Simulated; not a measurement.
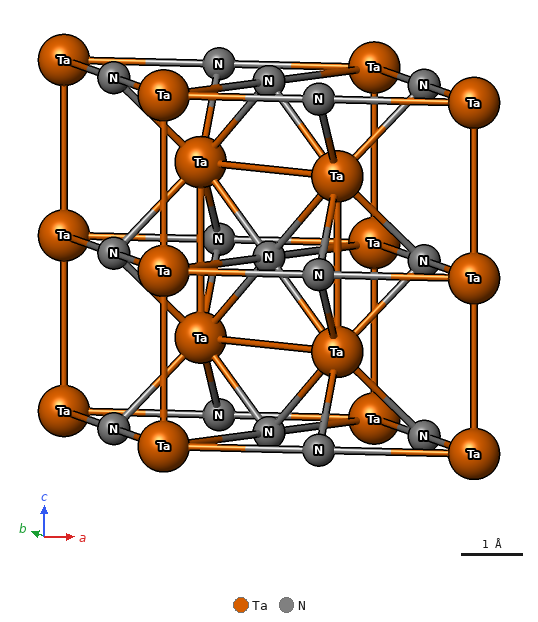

**Figure 1.** The starting structure (ball-and-stick view of the cell of the calculation, seen slightly off an axis). An atom can appear more than once, as a periodic image.

Run report: TaN, geometry relaxation

System: TaN (P6/mmm, 12 atoms in the cell).
Method: DFT PBEsol, scalar-relativistic, plane waves, PAW, no spin polarisation.

The structure derives from an entry of the Crystallography Open Database. It belongs to a series of runs on one base structure; here: 0 of 6 N sites taken by Bi, cell and atoms relaxed.

**Input file**
```yaml
crystal:
  lattice:
    - [2.6025447067, -4.507739661, 0.0]
    - [-5.2050894135, 0.0, 0.0]
    - [0.0, 0.0, -5.807174778]
  atoms:
    - { symbol: Ta, position: [1.0, 1.0, 0.0] }
    - { symbol: Ta, position: [1.0, 1.0, 0.5] }
    - { symbol: Ta, position: [0.3333333333, 0.6666666667, 0.25] }
    - { symbol: Ta, position: [0.3333333333, 0.6666666667, 0.75] }
    - { symbol: Ta, position: [0.6666666667, 0.3333333333, 0.25] }
    - { symbol: Ta, position: [0.6666666667, 0.3333333333, 0.75] }
    - { symbol: "N", position: [0.0, 0.5, 0.5] }
    - { symbol: "N", position: [0.0, 0.5, 1.0] }
    - { symbol: "N", position: [0.5, 0.5, 0.5] }
    - { symbol: "N", position: [0.5, 0.5, 1.0] }
    - { symbol: "N", position: [0.5, 1.0, 0.5] }
    - { symbol: "N", position: [0.5, 1.0, 1.0] }
basis:
  ecutwfc: 420
kpoints:
  mp_grid: { grid: [6, 6, 6] }
hamiltonian:
  xc: pbesol
scf:
  occupations: { method: gaussian, width: 0.1 }
output:
  forces: true
  stress: true
  eigenvalues: true
relax:
  adjacent_minimum: "off"
  f_tol: 0.015
  max_steps: 60
  cell: { stress_tol: 0.15 }
```

Machine: 2 threads of Intel Xeon (Granite Rapids), 32 GiB of memory available, shared host.

Launch command:
```bash
dft run input.yaml --threads 2 --pin off --max-ram 5120MiB --backend cpu --events-out ev --progress --plain --runs-dir out
```

**The program's output**
```
Engine: dft, x86_64-unknown-linux-gnu
Pseudopotentials: kind: paw
Pseudopotential: Ta, paw, valence charge 13, recommended cutoff 420 eV (normal), Ta.paw
Pseudopotential: N, paw, valence charge 5, recommended cutoff 420 eV (normal), N.paw
Functional definition: PBEsol
  exchange = pbesol_x
  correlation = pbesol_c
Crystal: 12 atoms, lattice volume = 136.255 Å³
Basis set: ecut = 420 eV, 2617 PW (Γ), exchange–correlation on 72×72×80 points (8 copies of the dense FFT grid, shifted against one another)
Bands: 66, of which v1, the nominal top of the filled ones, is band 54 counted from 1 (53 counted from 0)
Symmetry: 48 space group operations
Space group: P6/mmm (ITA 191), of the structure as read, at distance tolerance 5.1e-5 Å
k-points: 28 of 216
Non-local potential: Ta, projectors of the file, l = 0: 3, l = 1: 2, l = 2: 2, l = 3: 1
Non-local potential: N, projectors of the file, l = 0: 2, l = 1: 2, l = 2: 1
PAW form: soft (Blöchl's): semilocal exchange-correlation on the pseudo side does not see the compensation charge
PAW frozen core: Ta, regenerated for the run's functional, and the local potential with it (the file was generated under x = pbe(κ = 0.804, μ = 0.2195149727645171), c = pbe(β = 0.06672455060314922))
PAW frozen core: N, regenerated for the run's functional, and the local potential with it (the file was generated under x = pbe(κ = 0.804, μ = 0.2195149727645171), c = pbe(β = 0.06672455060314922))
PAW one-centre angular grid: Ta, 590 points (default); XC on 64 Gauss nodes
PAW one-centre angular grid: N, 110 points (default); XC on 64 Gauss nodes
Initial density: superposition of atomic densities (neutral atoms: chi_scale 0, normalization atom), corrected by the library's trained network
Initial wavefunctions: pseudopotential atomic-orbital guess
Functional: x = pbesol(κ = 0.804, μ = 0.12345679012345678), c = pbesol(β = 0.046)
SCF iter   1: F=—  HF=-61120.574674 eV  |F-HF|=—  |Δ(HF+E_count)|=         —  Δρ=1.21e-2  dr2=2.91e-1  ethr=1.77e-3  ⟨swp⟩=6.0  Hψ=7100  notcnv=0
preconditioner: auto → Kerker (q_TF=auto, 2.625 Å⁻¹)  [metal: Δε(μ)=0.093 eV  Ē_g=9.214 eV  σ=0.100 eV  W_gap=0.48  n_scr=40 (ndim 8)  ℏωp=24.6 eV  f_vac=0.000  D(μ)=1.34/eV (n_scr^D=2)]
SCF iter   2: F=—  HF=-61120.535435 eV  |F-HF|=—  |Δ(HF+E_count)|=   3.92e-2  Δρ=5.48e-3  dr2=7.55e-2  ethr=2.69e-4  ⟨swp⟩=1.2  Hψ=2138  notcnv=0  defer=1
SCF iter   3: F=—  HF=-61120.522385 eV  |F-HF|=—  |Δ(HF+E_count)|=   1.30e-2  Δρ=1.10e-3  dr2=3.26e-3  ethr=6.99e-5  ⟨swp⟩=2.0  Hψ=2149  notcnv=0  defer=1
SCF iter   4: F=—  HF=-61120.521715 eV  |F-HF|=—  |Δ(HF+E_count)|=   6.71e-4  Δρ=3.19e-4  dr2=1.16e-4  ethr=3.02e-6  ⟨swp⟩=2.0  Hψ=2349  notcnv=0  defer=1
SCF iter   5: F=—  HF=-61120.521684 eV  |F-HF|=—  |Δ(HF+E_count)|=   3.07e-5  Δρ=4.57e-5  dr2=2.28e-6  ethr=1.07e-7  ⟨swp⟩=2.1  Hψ=2513  notcnv=0  defer=1
SCF iter   6: F=—  HF=-61120.521757 eV  |F-HF|=—  |Δ(HF+E_count)|=   7.34e-5  Δρ=7.32e-6  dr2=8.04e-8  ethr=9.26e-11  ⟨swp⟩=9.2  Hψ=9394  notcnv=0
SCF iter   7: F=-61120.521757 eV  HF=-61120.521757 eV  |F-HF|=2.35e-9  |Δ(HF+E_count)|=   1.91e-8  Δρ=1.69e-6  dr2=4.42e-9  ethr=7.44e-11  ⟨swp⟩=2.4  Hψ=5738  notcnv=0
SCF 1 converged in 7 iterations: F = -61120.521757 eV  dr2 = 4.42e-9
  greatest PAW one-centre occupation: 1.000 electrons in one spin orbital (limit 2), on the Ta atom at site 5 (counted from 0), in its partial waves of l = 0
relax step   1: F+E_penalty+E_count = -61120.52175728 eV  Δ(F+E_penalty+E_count) = +0.000e0 eV  max|allowed force component| = 5.281e-17 eV/Å  Δτ_max = 0.0000 Å  P = +0.041 GPa  Ω = 136.255 Å³  (7 SCF iters, dr2 threshold 1.00e-7 eV, accepted)
Initial density: handed on by an earlier stage of this run
Initial wavefunctions: pseudopotential atomic-orbital guess (no wavefunctions were taken with the density)
iter 1 solved again at ethr=7.97e-8 eV; its pass at ethr=3.10e-3 eV (dr2=8.60e-5 eV) is discarded
SCF iter   1: F=—  HF=-61120.521673 eV  |F-HF|=—  |Δ(HF+E_count)|=         —  Δρ=2.16e-6  dr2=5.47e-9  ethr=7.97e-8  ⟨swp⟩=4.0  Hψ=11974  notcnv=0
eigensolver tolerance schedule: the retry pair's looser diagonalisation over-reported the residual by 15715.76 of it (diagonalisation noise at 0.68 of the residual, at the tolerance the schedule requests for it); recorded, not acted on — ethr = c·dr2/N_el stays at c = 1.0e-1
preconditioner: auto → Kerker (q_TF=auto, 2.625 Å⁻¹)  [metal: Δε(μ)=0.037 eV  Ē_g=9.267 eV  σ=0.100 eV  W_gap=0.20  n_scr=40 (ndim 8)  ℏωp=24.6 eV  f_vac=0.000  D(μ)=1.74/eV (n_scr^D=8)]
SCF iter   2: F=—  HF=-61120.521757 eV  |F-HF|=—  |Δ(HF+E_count)|=   8.38e-5  Δρ=1.10e-6  dr2=1.96e-9  ethr=5.07e-12  ⟨swp⟩=3.7  Hψ=4695  notcnv=0
iter 3 did not close the SCF: its close was put off for the readings that it lacked (scf_convergence_deferred on its scf_iter line)
SCF iter   3: F=-61120.521757 eV  HF=-61120.521757 eV  |F-HF|=1.82e-10  |Δ(HF+E_count)|=  5.02e-10  Δρ=4.73e-7  dr2=3.70e-10  ethr=1.82e-12  ⟨swp⟩=2.8  Hψ=2891  notcnv=0
iter 4 did not close the SCF: its close was put off for the readings that it lacked (scf_convergence_deferred on its scf_iter line)
SCF iter   4: F=-61120.521757 eV  HF=-61120.521757 eV  |F-HF|=7.28e-12  |Δ(HF+E_count)|=  1.38e-10  Δρ=1.73e-7  dr2=2.01e-11  ethr=1.00e-12  ⟨swp⟩=1.5  Hψ=1868  notcnv=0
iter 5 did not close the SCF: its close was put off for the readings that it lacked (scf_convergence_deferred on its scf_iter line)
SCF iter   5: F=-61120.521757 eV  HF=-61120.521757 eV  |F-HF|=1.46e-11  |Δ(HF+E_count)|=  2.91e-11  Δρ=8.10e-8  dr2=3.86e-12  ethr=1.00e-12  ⟨swp⟩=1.0  Hψ=1848  notcnv=0
iter 6 did not close the SCF: its close was put off for the readings that it lacked (scf_convergence_deferred on its scf_iter line)
SCF iter   6: F=-61120.521757 eV  HF=-61120.521757 eV  |F-HF|=5.09e-11  |Δ(HF+E_count)|=  2.91e-11  Δρ=3.61e-8  dr2=1.13e-12  ethr=1.00e-12  ⟨swp⟩=1.0  Hψ=1848  notcnv=0
SCF iter   7: F=-61120.521757 eV  HF=-61120.521757 eV  |F-HF|=7.28e-12  |Δ(HF+E_count)|=  7.28e-12  Δρ=7.42e-9  dr2=4.91e-14  ethr=1.00e-12  ⟨swp⟩=2.6  Hψ=4268  notcnv=0
SCF 2 converged in 7 iterations: F = -61120.521757 eV  dr2 = 4.91e-14
relax step   2: F+E_penalty+E_count = -61120.52175728 eV  Δ(F+E_penalty+E_count) = -1.135e-9 eV  max|allowed force component| = 4.973e-17 eV/Å  Δτ_max = 0.0000 Å  P = +0.041 GPa  Ω = 136.255 Å³  stress off target by 1.47e-1 GPa  SCF on the basis re-selected at this cell (its energy is not comparable with the rows above)  (7 SCF iters)
```

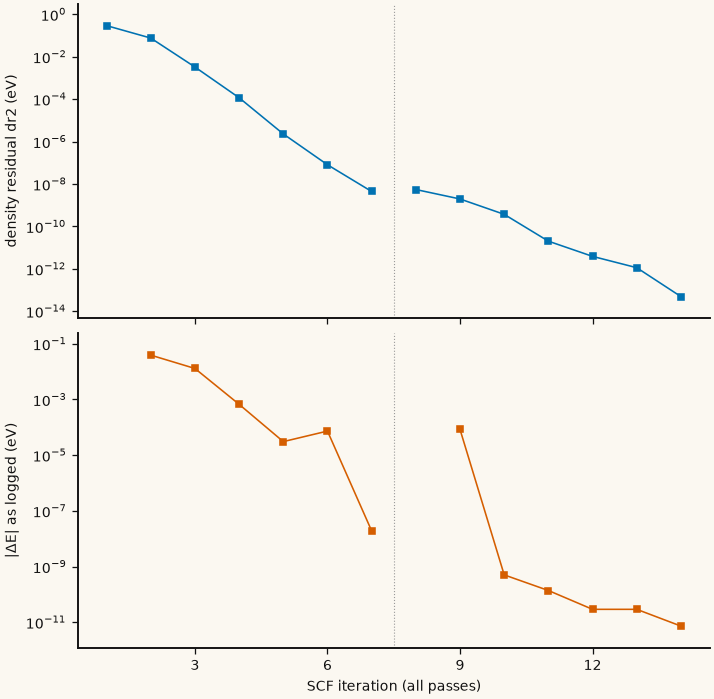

**Figure 2.** Convergence of the self-consistent field: density residual dr2 and size of the energy change against the SCF iteration. The dotted lines part the SCF passes of the relaxation: geometry steps, rejected trials and re-solves on a re-selected basis. The passes take 7 and 7 iterations.

```
basis re-selected at this cell: Δ(F+E_penalty+E_count) = -1.135e-9 eV, ΔP = -0.000 GPa vs the last step (what re-selecting the basis moved, of the pressure what is left beyond the Pulay correction that the steps carried, after the strain that the cell walked since its last selection, with what the two solves' SCF thresholds leave and, on support functions, any second-order correction that the steps lacked; it is no measure of the basis error at this ecutwfc). This SCF's stress stands 1.47e-1 GPa from its target on what of the cell is left free (relax.cell.stress_tol is 1.50e-1 GPa) and its largest allowed force component is 4.97e-17 eV/Å (relax.f_tol is 1.50e-2 eV/Å): within both
SCF converged after 7 iterations
Free energy (F): -61120.521757 eV
Harris-Foulkes:  -61120.521757 eV  (|F-HF|=7.28e-12)
Internal energy: -61120.513033 eV  (E = F + TS)
E sigma→0 (E₀):  -61120.517395 eV
Entropy (-TS):   -0.008724 eV (-0.727 meV/atom)
Fermi energy:    19.389548 eV
--- Per-component energies (eV) ---
  E_band       = -453.105894
  E_kinetic    = 2993.776240
  E_local      = -4165.950861  (includes V_loc(G=0)·N_el)
  E_nonlocal   = 377.445999
  E_hartree    = 1418.542304
  E_xc         = -1664.829556
  E_vxc        = -1686.613307  (∫ρ·V_xc dr)
  E_paw        = -50371.865718  (= ΣΔE_a)
  E_vpaw       = -808.850310  (= ΣTr[D̂ρ^β])
  E_aug_tail   = 0.001748  (compensation charges beyond the density's cutoff)
  E_ewald      = -9709.083662
  E_core_change = 1.450472  (= ΣΔE_core)
  E_smearing   = -0.008724  (= −TS)
  E_closure    = 0.000000  (closes the sum)
  Σ components = -61120.521757   (vs F -61120.521757, Δ=0.00e0)
--- Forces (eV/Å), atoms counted from 1 ---
  atom   1  Ta     0.00000000    -0.00000000     0.00000000
  atom   2  Ta     0.00000000     0.00000000    -0.00000000
  atom   3  Ta    -0.00000000     0.00000000     0.00000000
  atom   4  Ta    -0.00000000     0.00000000     0.00000000
  atom   5  Ta     0.00000000    -0.00000000     0.00000000
  atom   6  Ta     0.00000000    -0.00000000     0.00000000
  atom   7  N      0.00000000     0.00000000    -0.00000000
  atom   8  N      0.00000000    -0.00000000    -0.00000000
  atom   9  N      0.00000000    -0.00000000    -0.00000000
  atom  10  N      0.00000000     0.00000000    -0.00000000
  atom  11  N     -0.00000000     0.00000000    -0.00000000
  atom  12  N     -0.00000000    -0.00000000    -0.00000000
  max |Σ_I F_I| component: 2.08e-17 eV/Å
--- Stress (GPa, compression-positive) ---
       -0.012723      -0.000000       0.000000
       -0.000000      -0.012723       0.000000
        0.000000       0.000000       0.147127
  P = ⅓ Tr σ = 0.0406 GPa (0.406 kbar)
--- Band table (eV; the first three rows and the last of 28) ---
  k-point 0: bands = ["-49.7859", "-49.7393", "-49.7368", "-49.6916", "-49.4433", "-49.4049", "-17.0527", "-16.8293", "-16.7074", "-16.7074", "-16.5439", "-16.5439", "-16.3222", "-16.3222", "-16.1262", "-16.1262", "-16.1026", "-15.9998", "-15.9998", "-15.9925", "-15.9925", "-15.9672", "-15.8769", "-15.2165", "1.0012", "3.1673", "3.1673", "3.8194", "4.2493", "4.2493", "9.0923", "10.3661", "11.2578", "11.2578", "12.1760", "12.1760", "12.8854", "12.8854", "13.2297", "13.2297", "13.7584", "13.8088", "15.6507", "15.6507", "16.2326", "16.2480", "16.2480", "16.3388", "16.3388", "16.8594", "17.2693", "17.4363", "18.1013", "18.1013", "20.2177", "20.2177", "20.2391", "20.2391", "20.5250", "20.8981", "21.0815", "21.5444", "21.5444", "21.8809", "21.8809", "22.3748"]
  k-point 1: bands = ["-49.7826", "-49.7401", "-49.7361", "-49.6948", "-49.4407", "-49.4075", "-16.9937", "-16.7750", "-16.6966", "-16.6966", "-16.5551", "-16.5551", "-16.3113", "-16.3113", "-16.1715", "-16.1439", "-16.1439", "-16.0288", "-15.9949", "-15.9949", "-15.9910", "-15.9910", "-15.8346", "-15.2629", "1.1607", "3.2379", "3.2379", "3.5740", "4.1752", "4.1752", "9.3509", "10.6835", "11.3704", "11.3704", "12.1838", "12.1838", "12.8822", "12.8822", "13.1683", "13.1683", "13.3589", "13.7728", "15.2660", "15.2660", "15.9343", "15.9343", "16.1618", "16.7766", "16.7766", "16.8949", "17.3942", "17.5822", "18.2613", "18.2613", "20.0296", "20.0875", "20.0875", "20.3279", "20.3279", "20.6038", "21.3253", "21.6771", "21.6771", "22.0312", "22.0312", "22.2677"]
  k-point 2: bands = ["-49.7737", "-49.7491", "-49.7274", "-49.7036", "-49.4337", "-49.4145", "-16.8293", "-16.6672", "-16.6672", "-16.6244", "-16.5855", "-16.5855", "-16.3553", "-16.2803", "-16.2803", "-16.1940", "-16.1859", "-16.1859", "-15.9878", "-15.9878", "-15.9877", "-15.9877", "-15.7178", "-15.3880", "1.6076", "2.9729", "3.4322", "3.4322", "3.9737", "3.9737", "10.0833", "11.4892", "11.6627", "11.6627", "12.1592", "12.1592", "12.3625", "12.8875", "12.8875", "13.0400", "13.0400", "13.3740", "14.8803", "14.8803", "15.2311", "15.2311", "16.4352", "16.9938", "17.2815", "17.6417", "17.6417", "18.4163", "18.6669", "18.6669", "18.6970", "19.6870", "19.6870", "19.6931", "19.6931", "20.8272", "20.9673", "21.8376", "22.0193", "22.0193", "22.4218", "22.4218"]
  k-point 27: bands = ["-49.7384", "-49.7384", "-49.7384", "-49.7384", "-49.4244", "-49.4244", "-16.6743", "-16.6743", "-16.5318", "-16.5318", "-16.5318", "-16.5318", "-16.4171", "-16.4171", "-16.4171", "-16.4171", "-16.1410", "-16.1410", "-16.0018", "-16.0018", "-16.0018", "-16.0018", "-15.5494", "-15.5494", "3.0812", "3.0812", "3.0812", "3.0812", "3.6618", "3.6618", "11.2109", "11.2109", "11.4497", "11.4497", "11.4497", "11.4497", "13.3729", "13.3729", "13.3729", "13.3729", "13.6557", "13.6557", "14.1131", "14.1131", "14.1920", "14.1920", "14.1920", "14.1920", "17.7342", "17.7342", "18.5188", "18.5188", "18.5188", "18.5188", "20.8630", "20.8630", "20.8630", "20.8630", "21.1641", "21.1641", "21.3268", "21.3268", "22.2605", "22.2605", "22.2605", "22.2605"]
--- Relaxed structure (1 steps of the walk, 1 accepted, 1 SCFs on fresh bases) ---
  F+E_penalty+E_count = -61120.52175728 eV   max|allowed force component| = 4.973e-17 eV/Å   (the final SCF, on the basis selected at the relaxed cell)
  cell:  # Å, volume = 136.2548 Å³
    - [2.602544706707551, -4.507739661044655, 0.0]
    - [-5.205089413465102, 2.8867465748821215e-11, 0.0]
    - [0.0, 0.0, -5.807174778]
  atoms:
    - { symbol: Ta, position: [0.9999999999999998, 0.9999999999999998, 0.0] }
    - { symbol: Ta, position: [0.9999999999999998, 0.9999999999999998, 0.4999999999999999] }
    - { symbol: Ta, position: [0.3333333333333332, 0.6666666666666666, 0.24999999999999994] }
    - { symbol: Ta, position: [0.3333333333333332, 0.6666666666666666, 0.7499999999999998] }
    - { symbol: Ta, position: [0.6666666666666665, 0.33333333333333326, 0.24999999999999994] }
    - { symbol: Ta, position: [0.6666666666666665, 0.33333333333333326, 0.7499999999999998] }
    - { symbol: N, position: [0.0, 0.49999999999999994, 0.4999999999999999] }
    - { symbol: N, position: [0.0, 0.49999999999999994, 0.9999999999999998] }
    - { symbol: N, position: [0.4999999999999999, 0.4999999999999999, 0.4999999999999999] }
    - { symbol: N, position: [0.4999999999999999, 0.4999999999999999, 0.9999999999999998] }
    - { symbol: N, position: [0.4999999999999999, 0.9999999999999999, 0.4999999999999999] }
    - { symbol: N, position: [0.4999999999999999, 0.9999999999999999, 0.9999999999999998] }
```

**Trajectory as extended XYZ (Å, eV, eV/Å), 2 frames, from step=1 to step=2**
```
12
Lattice="2.6025 -4.5077 0.0000 -5.2051 0.0000 0.0000 0.0000 0.0000 -5.8072" Properties=species:S:1:pos:R:3:forces:R:3 step=1 energy=-61120.52176 pressure_GPa=0.04
Ta   -2.6025   -4.5077    0.0000    0.0000   0.0000   0.0000
Ta   -2.6025   -4.5077   -2.9036    0.0000   0.0000   0.0000
Ta   -2.6025   -1.5026   -1.4518    0.0000   0.0000   0.0000
Ta   -2.6025   -1.5026   -4.3554    0.0000   0.0000   0.0000
Ta    0.0000   -3.0052   -1.4518    0.0000   0.0000   0.0000
Ta    0.0000   -3.0052   -4.3554    0.0000   0.0000   0.0000
N    -2.6025    0.0000   -2.9036    0.0000   0.0000   0.0000
N    -2.6025    0.0000   -5.8072    0.0000   0.0000   0.0000
N    -1.3013   -2.2539   -2.9036    0.0000   0.0000   0.0000
N    -1.3013   -2.2539   -5.8072    0.0000   0.0000   0.0000
N    -3.9038   -2.2539   -2.9036    0.0000   0.0000   0.0000
N    -3.9038   -2.2539   -5.8072    0.0000   0.0000   0.0000
12
Lattice="2.6025 -4.5077 0.0000 -5.2051 0.0000 0.0000 0.0000 0.0000 -5.8072" Properties=species:S:1:pos:R:3:forces:R:3 step=2 energy=-61120.52176 pressure_GPa=0.04
Ta   -2.6025   -4.5077    0.0000    0.0000   0.0000   0.0000
Ta   -2.6025   -4.5077   -2.9036    0.0000   0.0000   0.0000
Ta   -2.6025   -1.5026   -1.4518    0.0000   0.0000   0.0000
Ta   -2.6025   -1.5026   -4.3554    0.0000   0.0000   0.0000
Ta    0.0000   -3.0052   -1.4518    0.0000   0.0000   0.0000
Ta    0.0000   -3.0052   -4.3554    0.0000   0.0000   0.0000
N    -2.6025    0.0000   -2.9036    0.0000   0.0000   0.0000
N    -2.6025    0.0000   -5.8072    0.0000   0.0000   0.0000
N    -1.3013   -2.2539   -2.9036    0.0000   0.0000   0.0000
N    -1.3013   -2.2539   -5.8072    0.0000   0.0000   0.0000
N    -3.9038   -2.2539   -2.9036    0.0000   0.0000   0.0000
N    -3.9038   -2.2539   -5.8072    0.0000   0.0000   0.0000
```

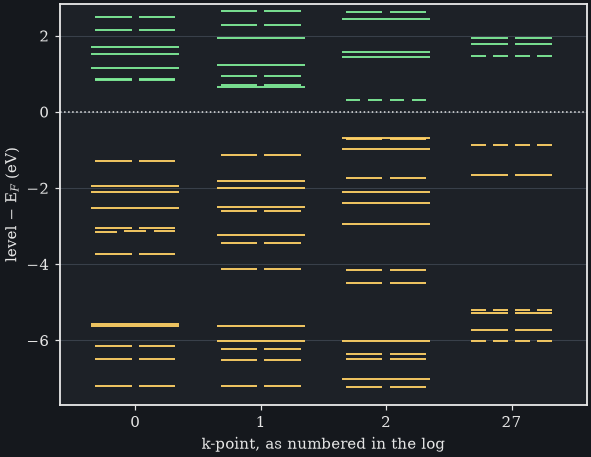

**Figure 3.** Kohn–Sham levels near the Fermi level (dotted) at the few k-points that the log prints; levels within 0.02 eV of each other stand side by side. The system is metallic on the full mesh.

**Summary**

- outcome: converged
- space group (tolerance 0.01 Å): P6/mmm (191)
- electrons treated: 108
- free energy: −61120.5218 eV
- Fermi energy: 19.390 eV
- gap on the k-point mesh: none (metallic)
- pressure: 0.04 GPa
- final volume: 136.25 Å³
- largest force (length of the vector) at the end: under 0.001 eV/Å
- final cell: a = 5.205 Å, b = 5.205 Å, c = 5.807 Å, α = 90.00°, β = 90.00°, γ = 120.00°
- wall time: 8.7 s (CPU time 17 s)
- peak memory: 0.58 GiB

**Notes**

Spin–orbit coupling is left out, which matters for Ta.
